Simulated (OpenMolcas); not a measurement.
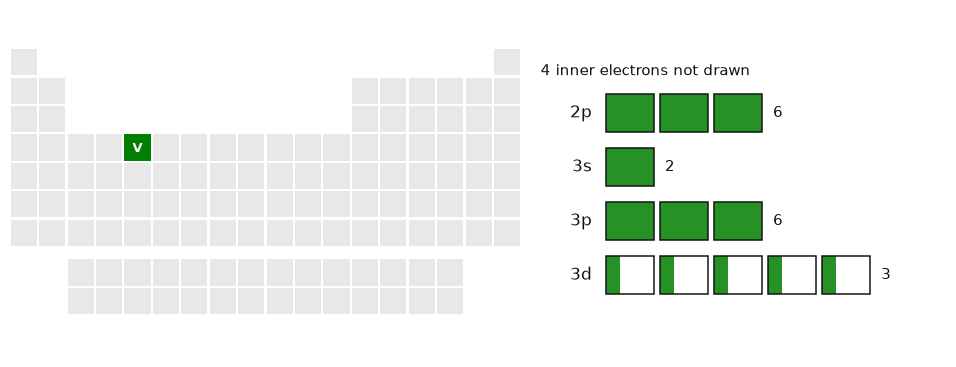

*Left, the place of vanadium in the periodic table; right, the outer shells of the leading configuration of the lowest level: a box for each of the 2l + 1 orbitals, shaded by the share of the shell that is filled, with the electron count at the right.*

Multiconfigurational calculation for V²⁺

V²⁺, among 6 point charges of −2 e at 2 Å, octahedron (Oh), whose field is part of the energies. Computed at this level: state-averaged CASSCF, active space 3 electrons in the shell 3d, basis ANO-RCC-VDZP, DKH2 scalar Hamiltonian, spin-orbit coupling by RASSI with atomic mean-field integrals (OpenMolcas).

**The input**
```
&GATEWAY
Coord
1

V 0.0 0.0 0.0
Basis=ANO-RCC-VDZP
Group=XYZ
NoMove
AngMom=0.0 0.0 0.0
AMFI
XField
3 Angstrom 0
2.000000 0.000000 0.000000 -2.000000
0.000000 2.000000 0.000000 -2.000000
0.000000 0.000000 2.000000 -2.000000
&SEWARD
&RASSCF
FileOrb=start.orb
Symmetry=1
Spin=4
nActEl=3 0 0
Inactive=3 6
Ras2=5 0
CIRoot=10 10 1
SDav=10
CIMx=300
Iter=120 100
PrWF=0.3
OrbListing=Nothing
MaxOrb=0
SupSym
1
10 4 5 6 7 8 11 12 13 14 15
0
>>> COPY $Project.JobIph JOB001
&RASSCF
FileOrb=start.orb
Symmetry=1
Spin=2
nActEl=3 0 0
Inactive=3 6
Ras2=5 0
CIRoot=40 40 1
SDav=40
CIMx=300
Iter=120 100
PrWF=0.3
OrbListing=Nothing
MaxOrb=0
SupSym
1
10 4 5 6 7 8 11 12 13 14 15
0
>>> COPY $Project.JobIph JOB002
&RASSI
NrOfJobIphs=2 10 40
1 2 3 4 5 6 7 8 9 10
1 2 3 4 5 6 7 8 9 10 11 12 13 14 15 16 17 18 19 20 21 22 23 24 25 26 27
28 29 30 31 32 33 34 35 36 37 38 39 40
IphNames
JOB001
JOB002
EJob
SpinOrbit
DIPRint=1.0
SOCoupling=1000.0
Subsets=2
Property=9
'ANGMOM' 1 'ANGMOM' 2 'ANGMOM' 3 'MLTPL  1' 1 'MLTPL  1' 2 'MLTPL  1' 3
'AMFI' 1 'AMFI' 2 'AMFI' 3
SOProperty=3
'ANGMOM' 1 'ANGMOM' 2 'ANGMOM' 3
```

The file start.orb holds starting orbitals from an earlier step. A driver script formed the levels outside the program, from RASSI's spin-orbit matrix and the active-space energies, averaged over the components of each term or state.

Hardware: 1 CPU thread, shared host.

Run as:
```bash
OMP_NUM_THREADS=1 MOLCAS_MEM=1689 MOLCAS_PROJECT=a pymolcas a.inp > a.log  # once for each step of the input, in one work folder
```

**The program's output (extracts)**
```
--- SEWARD ---
Basis set label: V.ANO-RCC...5S4P2D1F.

      Electronic valence basis set:
      ------------------
      Associated Effective Charge  23.000000 au
      Associated Actual Charge     23.000000 au
      Nuclear Model: Point charge

      Shell  nPrim  nBasis  Cartesian Spherical Contaminant
         s      21       5        X
         p      15       4        X
         d      10       2                 X
         f       6       1                 X
                  Relativistic Douglas-Kroll-Hess integrals:
                    - DKH order of Hamiltonian: 2
                    - DKH order of Properties : 0
                  Atomic mean-field integrals
--- RASSCF ---
Wave function specifications:
      -----------------------------

      Number of closed shell electrons          18
      Number of electrons in active shells       3
      Max number of holes in RAS1 space          0
      Max nr of electrons in RAS3 space          0
      Number of inactive orbitals                9
      Number of active orbitals                  5
      Number of secondary orbitals              20
      Spin quantum number                      1.5
      State symmetry                             1
Orbital specifications:
      -----------------------

      Symmetry species                           1   2
                                                ag  au
      Frozen orbitals                            0   0
      Inactive orbitals                          3   6
      Active orbitals                            5   0
      RAS1 orbitals                              0   0
      RAS2 orbitals                              5   0
      RAS3 orbitals                              0   0
      Secondary orbitals                         7  13
      Deleted orbitals                           0   0
      Number of basis functions                 15  19
      Number of CSFs                            10
      Number of root(s) required                10
      Iter CI   SX   CI       RASSCF       Energy    max ROT     max BLB   max BLB  Level Ln srch  Step   QN
          iter iter root      energy       change     param      element    value   shift minimum  type update
 Nr of preliminary CI iterations:   1
        1   1    6    0  -953.72793301    0.00E+00  -1.95E-01*   6  12 2 -1.23E-01*  0.00   0.00    SX    NO
        2   1    6    0  -953.75384144   -2.59E-02*  1.09E-01*   4  10 2  1.13E-01*  0.13   0.00    SX    NO
        3   1    6    0  -953.76045305   -6.61E-03* -7.54E-02    5  11 2 -7.73E-02*  0.01   0.00    SX    NO
        4   1    6    0  -953.76267895   -2.23E-03*  6.05E-02    4  10 2  6.07E-02*  0.09   0.00    SX    NO
        5   1    6    0  -953.76441619   -1.74E-03* -2.36E-02    5  11 2 -4.70E-02*  0.03   0.57    LS   YES
        6   1    5    0  -953.76680431   -2.39E-03* -2.33E-03    5  11 2 -4.76E-03*  0.05   1.11    QN   YES
        7   1    4    0  -953.76682643   -2.21E-05* -1.88E-05    5  11 2 -1.18E-04*  0.05   1.01    QN   YES
        8   1    3    0  -953.76682644   -7.81E-09   6.97E-06    5  11 2 -1.06E-05   0.05   1.10    QN   YES
      Convergence after  8 iterations
        9   1    3    0  -953.76682644   -1.61E-10   6.97E-06    6   9 2  4.12E-07   0.05   1.10    QN   YES
      Natural orbitals and occupation numbers for root  1
      sym 1:   1.000000   1.000000   0.000000   1.000000  -0.000000
      Natural orbitals and occupation numbers for root  2
      sym 1:   0.000011   0.999989   0.000011   0.999989   1.000000
      Natural orbitals and occupation numbers for root  3
      sym 1:   1.000000   0.212408   0.212408   0.787592   0.787592
::    RASSCF root number  1 Total energy:   -953.83430249
::    RASSCF root number  2 Total energy:   -953.79535193
::    RASSCF root number  3 Total energy:   -953.79535193
::    RASSCF root number  4 Total energy:   -953.79535193
::    RASSCF root number  5 Total energy:   -953.76599500
::    RASSCF root number  6 Total energy:   -953.76599500
::    RASSCF root number  7 Total energy:   -953.76599500
::    RASSCF root number  8 Total energy:   -953.71664038
::    RASSCF root number  9 Total energy:   -953.71664038
::    RASSCF root number 10 Total energy:   -953.71664038
--- RASSCF ---
Wave function specifications:
      -----------------------------

      Number of closed shell electrons          18
      Number of electrons in active shells       3
      Max number of holes in RAS1 space          0
      Max nr of electrons in RAS3 space          0
      Number of inactive orbitals                9
      Number of active orbitals                  5
      Number of secondary orbitals              20
      Spin quantum number                      0.5
      State symmetry                             1
Orbital specifications:
      -----------------------

      Symmetry species                           1   2
                                                ag  au
      Frozen orbitals                            0   0
      Inactive orbitals                          3   6
      Active orbitals                            5   0
      RAS1 orbitals                              0   0
      RAS2 orbitals                              5   0
      RAS3 orbitals                              0   0
      Secondary orbitals                         7  13
      Deleted orbitals                           0   0
      Number of basis functions                 15  19
      Number of CSFs                            40
      Number of root(s) required                40
      Iter CI   SX   CI       RASSCF       Energy    max ROT     max BLB   max BLB  Level Ln srch  Step   QN
          iter iter root      energy       change     param      element    value   shift minimum  type update
 Nr of preliminary CI iterations:   1
        1   1    4    0  -953.67437236    0.00E+00   3.32E-02    4  11 1 -1.01E-02*  0.04   0.00    SX    NO
        2   1    6    0  -953.67505535   -6.83E-04* -2.44E-02    4  12 2 -2.53E-02*  0.01   0.00    SX    NO
        3   1    6    0  -953.67515765   -1.02E-04*  2.38E-02    4  12 2  1.89E-02*  0.03   0.00    SX    NO
        4   1    6    0  -953.67524430   -8.67E-05* -2.14E-02    4  12 2 -1.78E-02*  0.01   0.00    SX    NO
        5   1    6    0  -953.67530403   -5.97E-05*  9.86E-03    4  12 2  1.62E-02*  0.03   0.52    LS   YES
        6   1    4    0  -953.67562294   -3.19E-04*  4.24E-04    4  12 2  5.38E-04*  0.02   1.04    QN   YES
        7   1    3    0  -953.67562342   -4.76E-07* -3.69E-06    6  11 2 -1.62E-05   0.02   1.00    QN   YES
        8   1    3    0  -953.67562342   -2.31E-10   1.02E-06    5  10 2 -2.46E-06   0.02   1.21    QN   YES
      Convergence after  8 iterations
        9   1    3    0  -953.67562342   -7.50E-12   1.02E-06    4  12 2  2.77E-08   0.02   1.21    QN   YES
      Natural orbitals and occupation numbers for root  1
      sym 1:   0.991915   0.995971   0.053975   0.942683   0.015456
      Natural orbitals and occupation numbers for root  2
      sym 1:   0.961798   0.957742   0.015456   1.011029   0.053975
      Natural orbitals and occupation numbers for root  3
      sym 1:   0.988454   0.987181   0.022671   0.938618   0.063077
::    RASSCF root number  1 Total energy:   -953.76332983
::    RASSCF root number  2 Total energy:   -953.76332983
::    RASSCF root number  3 Total energy:   -953.75948274
::    RASSCF root number  4 Total energy:   -953.75948274
::    RASSCF root number  5 Total energy:   -953.75948274
::    RASSCF root number  6 Total energy:   -953.73714989
::    RASSCF root number  7 Total energy:   -953.73714989
::    RASSCF root number  8 Total energy:   -953.73714989
::    RASSCF root number  9 Total energy:   -953.73550409
::    RASSCF root number 10 Total energy:   -953.71927163
::    RASSCF root number 11 Total energy:   -953.71927163
::    RASSCF root number 12 Total energy:   -953.71927163
::    RASSCF root number 13 Total energy:   -953.71882616
::    RASSCF root number 14 Total energy:   -953.71882616
::    RASSCF root number 15 Total energy:   -953.71882616
::    RASSCF root number 16 Total energy:   -953.71225702
::    RASSCF root number 17 Total energy:   -953.71225702
::    RASSCF root number 18 Total energy:   -953.69252885
::    RASSCF root number 19 Total energy:   -953.69252885
::    RASSCF root number 20 Total energy:   -953.69252885
::    RASSCF root number 21 Total energy:   -953.67272120
::    RASSCF root number 22 Total energy:   -953.67272120
::    RASSCF root number 23 Total energy:   -953.67272120
::    RASSCF root number 24 Total energy:   -953.66791168
::    RASSCF root number 25 Total energy:   -953.66791168
::    RASSCF root number 26 Total energy:   -953.66791168
::    RASSCF root number 27 Total energy:   -953.65229591
::    RASSCF root number 28 Total energy:   -953.64617482
::    RASSCF root number 29 Total energy:   -953.64617482
::    RASSCF root number 30 Total energy:   -953.64617482
--- RASSI ---
SPIN-FREE ENERGIES:
  (Shifted by EMIN (a.u.) =       -953.8343024851)

 SF State       Relative EMIN(au)   Rel lowest level(eV)    D:o, cm**(-1)      L_eff

     1             0.0000000000        0.0000000000              0.0000         3.0
     2             0.0389505540        1.0598985695           8548.6585         3.0
     3             0.0389505540        1.0598985695           8548.6585         3.0
     4             0.0389505540        1.0598985695           8548.6585         3.0
     5             0.0683074871        1.8587414161          14991.7606         2.8
     6             0.0683074871        1.8587414161          14991.7606         2.8
     7             0.0683074871        1.8587414161          14991.7606         2.8
    11             0.0709726584        1.9312644210          15576.6980         3.9
    12             0.0709726584        1.9312644210          15576.6980         3.9
    13             0.0748197485        2.0359490755          16421.0367         4.0
    14             0.0748197485        2.0359490755          16421.0367         4.0
    15             0.0748197485        2.0359490755          16421.0367         4.0
    16             0.0971525903        2.6436566593          21322.5289         3.5
    17             0.0971525903        2.6436566593          21322.5289         3.5
    18             0.0971525903        2.6436566593          21322.5289         3.5
    19             0.0987983923        2.6884412146          21683.7407         4.0
    20             0.1150308520        3.1301489432          25246.3538         4.4
    21             0.1150308520        3.1301489432          25246.3538         4.4
    22             0.1150308520        3.1301489432          25246.3538         4.4
    23             0.1154763238        3.1422708502          25344.1236         3.9
    24             0.1154763238        3.1422708502          25344.1236         3.9
    25             0.1154763238        3.1422708502          25344.1236         3.9
     8             0.1176621076        3.2017490567          25823.8477         1.4
     9             0.1176621076        3.2017490567          25823.8477         1.4
    10             0.1176621076        3.2017490567          25823.8477         1.4
    26             0.1220454644        3.3210262715          26785.8833         3.8
    27             0.1220454644        3.3210262715          26785.8833         3.8
    28             0.1417736399        3.8578572756          31115.7174         3.5
    29             0.1417736399        3.8578572756          31115.7174         3.5
    30             0.1417736399        3.8578572756          31115.7174         3.5
    31             0.1615812847        4.3968507472          35462.9929         4.7
    32             0.1615812847        4.3968507472          35462.9929         4.7
    33             0.1615812847        4.3968507472          35462.9929         4.7
    34             0.1663908056        4.5277244779          36518.5607         3.1
    35             0.1663908056        4.5277244779          36518.5607         3.1
    36             0.1663908056        4.5277244779          36518.5607         3.1
    37             0.1820065725        4.9526511440          39945.8254         3.0
    38             0.1881276631        5.1192145051          41289.2495         3.2
    39             0.1881276631        5.1192145051          41289.2495         3.2
    40             0.1881276631        5.1192145051          41289.2495         3.2
Eigenvalues of complex Hamiltonian:
   -----------------------------------
  (Shifted by EMIN (a.u.) =       -953.8343024851)

 SO State       Relative EMIN(au)   Rel lowest level(eV)    D:o, cm**(-1)     J-value

     1            -0.0000415055        0.0000000000              0.0000         2.7
     2            -0.0000415055        0.0000000000              0.0000         2.7
     3            -0.0000415055        0.0000000000              0.0000         2.8
     4            -0.0000415055        0.0000000000              0.0000         2.7
     5             0.0386360175        1.0524690181           8488.7351         2.5
     6             0.0386360175        1.0524690181           8488.7351         2.5
     7             0.0388169953        1.0573936750           8528.4551         2.7
     8             0.0388169953        1.0573936750           8528.4551         2.7
     9             0.0388169953        1.0573936750           8528.4551         2.7
    10             0.0388169953        1.0573936750           8528.4551         2.7
    11             0.0390620976        1.0640632470           8582.2489         2.6
    12             0.0390620976        1.0640632470           8582.2489         2.6
    13             0.0390620976        1.0640632469           8582.2489         3.1
    14             0.0390620976        1.0640632469           8582.2489         3.1
    15             0.0391116914        1.0654127624           8593.1334         2.9
    16             0.0391116914        1.0654127624           8593.1334         2.9
    17             0.0678149988        1.8464695476          14892.7813         2.2
    18             0.0678149988        1.8464695476          14892.7813         2.2
    19             0.0678455502        1.8473008934          14899.4865         2.2
    20             0.0678455502        1.8473008934          14899.4865         2.2
    21             0.0678455502        1.8473008934          14899.4865         2.3
    22             0.0678455502        1.8473008934          14899.4865         2.3
    23             0.0685166811        1.8655632970          15046.7827         2.9
    24             0.0685166811        1.8655632970          15046.7827         2.5
    25             0.0685166811        1.8655632970          15046.7827         2.9
    26             0.0685166811        1.8655632970          15046.7827         3.2
    27             0.0690108646        1.8790107144          15155.2435         3.2
    28             0.0690108646        1.8790107144          15155.2435         3.2
    29             0.0709583178        1.9320036160          15582.6601         3.0
    30             0.0709583178        1.9320036160          15582.6601         3.0
    31             0.0709583178        1.9320036160          15582.6601         3.3
    32             0.0709583178        1.9320036160          15582.6601         3.3
    33             0.0747865601        2.0361753957          16422.8621         3.4
    34             0.0747865601        2.0361753957          16422.8621         3.4
    35             0.0747865601        2.0361753957          16422.8621         3.3
    36             0.0747865601        2.0361753957          16422.8621         3.3
    37             0.0750892292        2.0444114394          16489.2903         3.0
    38             0.0750892292        2.0444114394          16489.2903         3.0
    39             0.0970273353        2.6413777190          21304.1480         2.8
    40             0.0970273353        2.6413777190          21304.1480         2.8
    41             0.0970273353        2.6413777190          21304.1480         2.8
Weights of the five most important spin-orbit-free states for each spin-orbit state.

 SO State  Total energy (au)           Spin-free states, spin, and weights
 -------------------------------------------------------------------------------------------------------
    1        -0.000042       1 1.5  0.9991    4 1.5  0.0003    2 1.5  0.0002    3 1.5  0.0002   16 0.5  0.0000
    2        -0.000042       1 1.5  0.9991    2 1.5  0.0003    3 1.5  0.0003    4 1.5  0.0001   16 0.5  0.0000
    3        -0.000042       1 1.5  0.9991    3 1.5  0.0004    4 1.5  0.0002    2 1.5  0.0001   18 0.5  0.0000
    4        -0.000042       1 1.5  0.9991    4 1.5  0.0004    2 1.5  0.0003    3 1.5  0.0001   18 0.5  0.0000
    5         0.038636       4 1.5  0.3332    3 1.5  0.3332    2 1.5  0.3332    7 1.5  0.0001    6 1.5  0.0001
    6         0.038636       3 1.5  0.3332    4 1.5  0.3332    2 1.5  0.3332    7 1.5  0.0001    6 1.5  0.0001
    7         0.038817       4 1.5  0.5690    2 1.5  0.3431    3 1.5  0.0862    1 1.5  0.0007    6 1.5  0.0002
    8         0.038817       4 1.5  0.5794    2 1.5  0.3222    3 1.5  0.0966    1 1.5  0.0007    6 1.5  0.0002
    9         0.038817       3 1.5  0.5793    2 1.5  0.3224    4 1.5  0.0965    1 1.5  0.0007    7 1.5  0.0002
   10         0.038817       3 1.5  0.5689    2 1.5  0.3433    4 1.5  0.0861    1 1.5  0.0007    7 1.5  0.0002
   11         0.039062       4 1.5  0.4504    3 1.5  0.4491    2 1.5  0.0984    5 1.5  0.0006   12 0.5  0.0006
   12         0.039062       4 1.5  0.4502    3 1.5  0.4493    2 1.5  0.0985    5 1.5  0.0006   12 0.5  0.0006
```

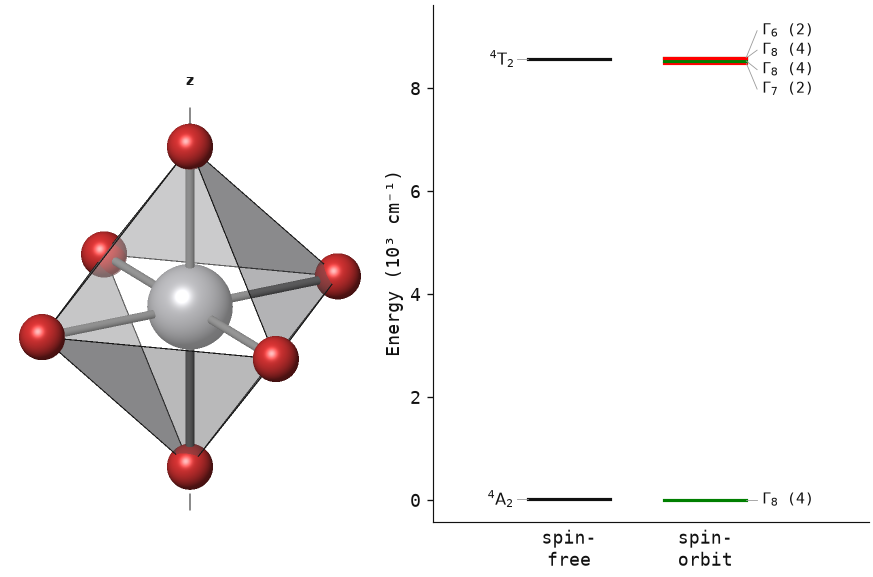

*V²⁺ (3d³) among 6 point charges of −2 e at 2 Å, arranged as: octahedron (Oh), with its levels. Labels give the representation in O, Td, D4 or D3 as the site allows (double group for half-integer spin) where it could be assigned and, in brackets, the degeneracy; spin-free states, where drawn, share the zero of the spin-orbit levels.*

The ground level is Γ₈, 4-fold degenerate, 100 % from states of spin multiplicity 4. The next level lies at 8,490 cm⁻¹ (Γ₇). The lowest spin-free state is ⁴A₂, from the free-ion F term; of the same spin there follows at 8,550 cm⁻¹ (⁴T₂) above it.

**Key numbers**

| quantity | value |
| --- | --- |
| outcome | converged |
| energy of the lowest spin-free term | −953.83430 hartree |
| energy of the lowest spin-orbit level | −953.83434 hartree |
| largest spread among components of a term | 0.0 cm⁻¹ |
| wall time | 10 s |

**Notes**

Without dynamic correlation the splittings between terms come out too large, often by 20 to 50 %. Limits: point charges lack covalency, field too small at true ligand charges.
